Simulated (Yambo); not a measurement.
# Optical absorption of HfS₂ with and without excitons

HfS₂ (space group P3̄m1, No. 164); a = 3.635 Å and c = 5.850 Å. Yambo solved the Bethe–Salpeter equation on PBE bands, whose empty ones were raised by 1.17 eV, with 3 filled and 3 empty bands. The dashed curve leaves the interaction of electron and hole out. All lines were widened by a Gaussian of 0.45 eV.

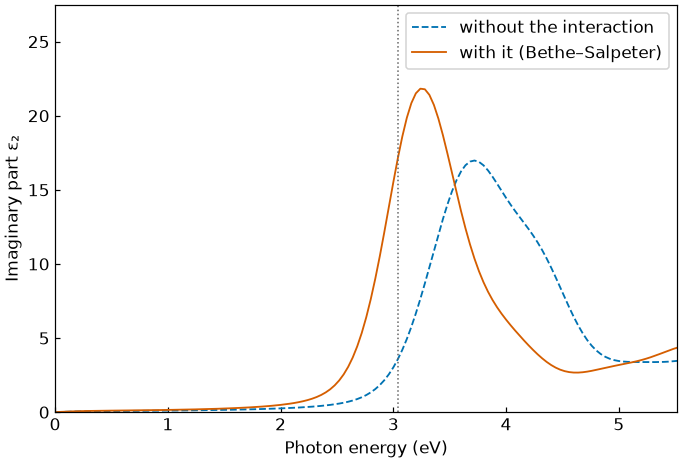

The dotted line marks the smallest vertical gap on the mesh, 3.04 eV. The interaction adds strength to the first part of the spectrum. The tallest peak lies at 3.2 eV with the interaction and at 3.7 eV without.

On a mesh of 12 × 12 × 6 k-points a binding energy isn't settled, but the trend is clear. All energies rest on the gap that was put in, which can be off by over 1 eV. Only the bands nearest the gap take part, so both curves lack strength, most of all at high energy. Spin–orbit coupling, sizeable for Hf, isn't included.

Unless a measurement is named, the values are calculated.

Wall times in the study that this comes from, which may hold more runs than are used here (PBE, HfS2, 3 atoms, cutoff 50 Ry), all on 4 MPI ranks of Arm Neoverse V2, shared host:

| program | run | k-mesh | bands | wall time |
| --- | --- | --- | --- | --- |
| Quantum ESPRESSO's pw.x | SCF | 6×6×4 | – | 5 s |
| Quantum ESPRESSO's pw.x | states at fixed density | 12×12×6 | 50 | 21 s |

Each time is that of one step. Some steps read the files of earlier runs, which need not all be listed here.
